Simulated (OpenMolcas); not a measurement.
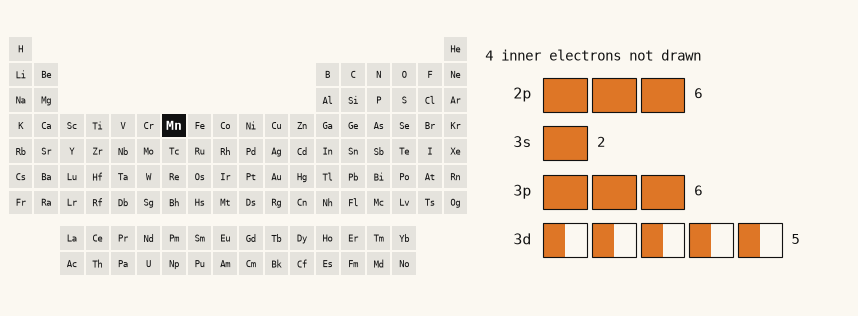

Figure 1. Left, the place of manganese in the periodic table; right, the outer shells of the leading configuration of the lowest level: a box for each of the 2l + 1 orbitals, shaded by the share of the shell that is filled, with the electron count at the right.

## Multiconfigurational calculation for Mn²⁺ (part 1 of 2)

Mn²⁺, among 6 point charges of −2 e at 2.02 Å, trigonal antiprism (D3d), axial distortion 0.86, whose field is part of the energies. Computed at this level: state-averaged CASSCF, active space 5 electrons in the shell 3d, basis ANO-RCC-VTZP, DKH2 scalar Hamiltonian, spin-orbit coupling by RASSI with atomic mean-field integrals (OpenMolcas).

### Output (extracts)
```
--- SEWARD ---
Basis set label: MN.ANO-RCC...6S5P3D2F1G.

      Electronic valence basis set:
      ------------------
      Associated Effective Charge  25.000000 au
      Associated Actual Charge     25.000000 au
      Nuclear Model: Point charge

      Shell  nPrim  nBasis  Cartesian Spherical Contaminant
         s      21       6        X
         p      15       5        X
         d      10       3                 X
         f       6       2                 X
         g       4       1                 X
                  Relativistic Douglas-Kroll-Hess integrals:
                    - DKH order of Hamiltonian: 2
                    - DKH order of Properties : 0
                  Atomic mean-field integrals
--- RASSCF ---
Wave function specifications:
      -----------------------------

      Number of closed shell electrons          18
      Number of electrons in active shells       5
      Max number of holes in RAS1 space          0
      Max nr of electrons in RAS3 space          0
      Number of inactive orbitals                9
      Number of active orbitals                  5
      Number of secondary orbitals              45
      Spin quantum number                      2.5
      State symmetry                             1
Orbital specifications:
      -----------------------

      Symmetry species                           1   2
                                                ag  au
      Frozen orbitals                            0   0
      Inactive orbitals                          3   6
      Active orbitals                            5   0
      RAS1 orbitals                              0   0
      RAS2 orbitals                              5   0
      RAS3 orbitals                              0   0
      Secondary orbitals                        22  23
      Deleted orbitals                           0   0
      Number of basis functions                 30  29
      Number of CSFs                             1
      Number of root(s) required                 1
      Iter CI   SX   CI       RASSCF       Energy    max ROT     max BLB   max BLB  Level Ln srch  Step   QN
          iter iter root      energy       change     param      element    value   shift minimum  type update
 Nr of preliminary CI iterations:   1
      Total energies have been shifted. Add                -1000.00 au
        1   1   17    1  -162.87311807    0.00E+00  -1.22E-01*   5  13 1  1.17E-01*  0.00   0.00    SX    NO
        2   1   20    1  -162.89221650   -1.91E-02* -1.32E-01*   4  10 2  1.16E-01*  0.00   0.00    SX    NO
        3   1   16    1  -162.87549593    1.67E-02*  1.40E-01*   4  10 2 -1.28E-01*  0.00   0.00    SX    NO
        4   1   20    1  -162.88571454   -1.02E-02* -1.67E-01*   4  10 2  1.40E-01*  0.00   0.00    SX    NO
        5   1   15    1  -162.85522623    3.05E-02* -5.44E-02    4  10 2 -1.66E-01*  0.00   0.40    LS   YES
        6   1   17    1  -162.89415890   -3.89E-02* -7.13E-02    4  10 2 -6.10E-02*  0.00   1.86    SX   YES
        7   1   19    1  -162.90359241   -9.43E-03*  1.88E-02    4  10 2  4.19E-02*  0.00   0.74    QN   YES
        8   1   16    1  -162.90502953   -1.44E-03* -5.98E-03    8  16 1  4.70E-03*  0.00   0.84    QN   YES
        9   1   15    1  -162.90513142   -1.02E-04*  8.50E-04    6  12 2 -1.60E-03*  0.00   1.07    QN   YES
       10   1   13    1  -162.90513643   -5.01E-06* -3.85E-04    6  12 2  5.20E-04*  0.00   0.84    QN   YES
       11   1   11    1  -162.90513670   -2.71E-07*  1.69E-04    5  21 1 -8.19E-05   0.00   0.85    QN   YES
       12   1   11    1  -162.90513673   -2.31E-08*  4.62E-05    6  12 2 -6.79E-05   0.00   0.66    QN   YES
       13   1    8    1  -162.90513674   -1.04E-08* -1.52E-05    6  19 1 -7.97E-06   0.00   0.96    QN   YES
       14   1    7    1  -162.90513674   -1.25E-10   5.34E-06    6  19 1  5.15E-06   0.00   0.67    QN   YES
      Convergence after 14 iterations
       15   1    7    1  -162.90513674   -4.12E-11   5.34E-06    7  17 1 -1.88E-07   0.00   0.67    QN   YES
      Natural orbitals and occupation numbers for root  1
      sym 1:   1.000000   1.000000   1.000000   1.000000   1.000000
::    RASSCF root number  1 Total energy:  -1162.90513674
--- RASSCF ---
Wave function specifications:
      -----------------------------

      Number of closed shell electrons          18
      Number of electrons in active shells       5
      Max number of holes in RAS1 space          0
      Max nr of electrons in RAS3 space          0
      Number of inactive orbitals                9
      Number of active orbitals                  5
      Number of secondary orbitals              45
      Spin quantum number                      1.5
      State symmetry                             1
Orbital specifications:
      -----------------------

      Symmetry species                           1   2
                                                ag  au
      Frozen orbitals                            0   0
      Inactive orbitals                          3   6
      Active orbitals                            5   0
      RAS1 orbitals                              0   0
      RAS2 orbitals                              5   0
      RAS3 orbitals                              0   0
      Secondary orbitals                        22  23
      Deleted orbitals                           0   0
      Number of basis functions                 30  29
      Number of CSFs                            24
      Number of root(s) required                24
      Iter CI   SX   CI       RASSCF       Energy    max ROT     max BLB   max BLB  Level Ln srch  Step   QN
          iter iter root      energy       change     param      element    value   shift minimum  type update
 Nr of preliminary CI iterations:   1
      Total energies have been shifted. Add                -1000.00 au
        1   1   12    0  -162.72027436    0.00E+00   5.30E-02    6  14 1 -2.20E-02*  0.00   0.00    SX    NO
        2   1   17    0  -162.71941767    8.57E-04* -5.77E-02    4  10 2 -4.36E-02*  0.00   0.00    SX    NO
        3   1   19    0  -162.71880023    6.17E-04* -7.52E-02    4  10 2  5.05E-02*  0.00   0.00    SX    NO
        4   1   17    0  -162.71482692    3.97E-03*  8.68E-02    4  10 2 -6.78E-02*  0.00   0.00    SX    NO
        5   1   19    0  -162.71454920    2.78E-04*  5.86E-02    4  10 2  8.09E-02*  0.00   0.49    SX   YES
        6   1   17    0  -162.72156883   -7.02E-03* -1.20E-02    4  10 2 -1.40E-02*  0.00   0.78    QN   YES
        7   1   16    0  -162.72225636   -6.88E-04* -1.04E-02    6  12 2 -5.92E-03*  0.00   1.45    SX   YES
        8   1   17    0  -162.72223352    2.28E-05* -8.21E-03    4  10 2  8.46E-03*  0.00   0.47    SX   YES
        9   1   15    0  -162.72230383   -7.03E-05*  2.86E-03    4  10 2 -4.48E-03*  0.00   0.64    QN   YES
       10   1   12    0  -162.72233637   -3.25E-05*  2.00E-04    4  12 1  1.46E-04*  0.00   1.05    QN   YES
       11   1    7    0  -162.72233646   -8.40E-08* -1.95E-05    4  17 1 -2.01E-05   0.00   0.96    QN   YES
       12   1    7    0  -162.72233646   -9.66E-10   3.23E-06    6  12 2  7.94E-06   0.00   0.87    QN   YES
      Convergence after 12 iterations
       13   1    7    0  -162.72233646   -5.32E-11   3.23E-06    4  10 2  4.62E-07   0.00   0.87    QN   YES
      Natural orbitals and occupation numbers for root  1
      sym 1:   1.427640   0.572360   1.000000   0.572359   1.427641
      Natural orbitals and occupation numbers for root  2
      sym 1:   1.337636   0.424114   1.010978   0.662364   1.564909
      Natural orbitals and occupation numbers for root  3
      sym 1:   1.431070   0.582232   1.501905   0.483642   1.001151
::    RASSCF root number  1 Total energy:  -1162.78403038
::    RASSCF root number  2 Total energy:  -1162.78053675
::    RASSCF root number  3 Total energy:  -1162.78053674
::    RASSCF root number  4 Total energy:  -1162.77815117
::    RASSCF root number  5 Total energy:  -1162.76889538
::    RASSCF root number  6 Total energy:  -1162.76889534
::    RASSCF root number  7 Total energy:  -1162.76411275
::    RASSCF root number  8 Total energy:  -1162.76411275
::    RASSCF root number  9 Total energy:  -1162.75949252
::    RASSCF root number 10 Total energy:  -1162.74455489
::    RASSCF root number 11 Total energy:  -1162.74455488
::    RASSCF root number 12 Total energy:  -1162.73466747
::    RASSCF root number 13 Total energy:  -1162.73283871
::    RASSCF root number 14 Total energy:  -1162.73283867
::    RASSCF root number 15 Total energy:  -1162.73082448
::    RASSCF root number 16 Total energy:  -1162.71332876
::    RASSCF root number 17 Total energy:  -1162.71332872
::    RASSCF root number 18 Total energy:  -1162.65984183
::    RASSCF root number 19 Total energy:  -1162.65174209
::    RASSCF root number 20 Total energy:  -1162.65174209
::    RASSCF root number 21 Total energy:  -1162.64598716
::    RASSCF root number 22 Total energy:  -1162.64411582
::    RASSCF root number 23 Total energy:  -1162.64411581
::    RASSCF root number 24 Total energy:  -1162.64282983
--- RASSCF ---
Wave function specifications:
      -----------------------------

      Number of closed shell electrons          18
      Number of electrons in active shells       5
      Max number of holes in RAS1 space          0
      Max nr of electrons in RAS3 space          0
      Number of inactive orbitals                9
      Number of active orbitals                  5
      Number of secondary orbitals              45
      Spin quantum number                      0.5
      State symmetry                             1
Orbital specifications:
      -----------------------

      Symmetry species                           1   2
                                                ag  au
      Frozen orbitals                            0   0
      Inactive orbitals                          3   6
      Active orbitals                            5   0
      RAS1 orbitals                              0   0
      RAS2 orbitals                              5   0
      RAS3 orbitals                              0   0
      Secondary orbitals                        22  23
      Deleted orbitals                           0   0
      Number of basis functions                 30  29
      Number of CSFs                            75
      Number of root(s) required                75
      Iter CI   SX   CI       RASSCF       Energy    max ROT     max BLB   max BLB  Level Ln srch  Step   QN
          iter iter root      energy       change     param      element    value   shift minimum  type update
 Nr of preliminary CI iterations:   1
      Total energies have been shifted. Add                -1000.00 au
        1   1   12    0  -162.61391927    0.00E+00  -3.18E-02    6  14 1 -1.34E-02*  0.00   0.00    SX    NO
        2   1   17    0  -162.61373493    1.84E-04*  3.53E-02    4  10 2 -2.62E-02*  0.00   0.00    SX    NO
        3   1   17    0  -162.61336829    3.67E-04*  4.54E-02    4  10 2  3.10E-02*  0.00   0.00    SX    NO
        4   1   17    0  -162.61220021    1.17E-03* -5.47E-02    4  10 2 -4.11E-02*  0.00   0.00    SX    NO
        5   1   18    0  -162.61149216    7.08E-04*  4.14E-02    4  10 2  5.06E-02*  0.00   0.46    SX   YES
        6   1   16    0  -162.61418898   -2.70E-03* -1.03E-02    4  10 2 -1.62E-02*  0.00   0.72    QN   YES
        7   1   15    0  -162.61467713   -4.88E-04*  3.19E-03    4  10 2 -2.90E-03*  0.00   1.26    QN   YES
        8   1   11    0  -162.61469868   -2.15E-05*  2.66E-04    4  17 1 -1.52E-04*  0.00   0.94    QN   YES
        9   1    9    0  -162.61469882   -1.42E-07* -2.97E-05    6  12 2  5.72E-05   0.00   0.92    QN   YES
       10   1    7    0  -162.61469883   -3.41E-09  -4.09E-06    6  12 2 -7.55E-06   0.00   0.90    QN   YES
      Convergence after 10 iterations
       11   1    7    0  -162.61469883   -9.37E-11  -4.09E-06    3  10 1  6.92E-07   0.00   0.90    QN   YES
      Natural orbitals and occupation numbers for root  1
      sym 1:   1.812336   0.187904   0.999520   0.187904   1.812336
      Natural orbitals and occupation numbers for root  2
      sym 1:   1.810337   0.202260   1.748360   0.230122   1.008921
      Natural orbitals and occupation numbers for root  3
      sym 1:   1.009166   0.221817   1.748140   0.210349   1.810527
::    RASSCF root number  1 Total energy:  -1162.72739577
::    RASSCF root number  2 Total energy:  -1162.72314034
::    RASSCF root number  3 Total energy:  -1162.72314034
::    RASSCF root number  4 Total energy:  -1162.71738872
::    RASSCF root number  5 Total energy:  -1162.71613235
::    RASSCF root number  6 Total energy:  -1162.71613234
::    RASSCF root number  7 Total energy:  -1162.71321378
::    RASSCF root number  8 Total energy:  -1162.71269025
::    RASSCF root number  9 Total energy:  -1162.71096964
::    RASSCF root number 10 Total energy:  -1162.71096964
::    RASSCF root number 11 Total energy:  -1162.70511806
::    RASSCF root number 12 Total energy:  -1162.70511806
::    RASSCF root number 13 Total energy:  -1162.70381159
::    RASSCF root number 14 Total energy:  -1162.69325397
::    RASSCF root number 15 Total energy:  -1162.69325395
::    RASSCF root number 16 Total energy:  -1162.69087857
::    RASSCF root number 17 Total energy:  -1162.68540863
::    RASSCF root number 18 Total energy:  -1162.68540863
::    RASSCF root number 19 Total energy:  -1162.68055223
::    RASSCF root number 20 Total energy:  -1162.68055221
::    RASSCF root number 21 Total energy:  -1162.67909624
::    RASSCF root number 22 Total energy:  -1162.67563780
::    RASSCF root number 23 Total energy:  -1162.67332685
::    RASSCF root number 24 Total energy:  -1162.67332682
::    RASSCF root number 25 Total energy:  -1162.66979746
::    RASSCF root number 26 Total energy:  -1162.66979743
::    RASSCF root number 27 Total energy:  -1162.66923953
::    RASSCF root number 28 Total energy:  -1162.66645787
::    RASSCF root number 29 Total energy:  -1162.66017753
::    RASSCF root number 30 Total energy:  -1162.65965025
```

(Continued in part 2.) Outcome of the run: converged.

Timing: the OpenMolcas run behind this took 21 s (wall time) on one thread of Intel Xeon 6975P-C (Granite Rapids). Command: `OMP_NUM_THREADS=1 MOLCAS_MEM=1689 MOLCAS_PROJECT=a pymolcas a.inp > a.log`. The host was shared, so the time is rough.
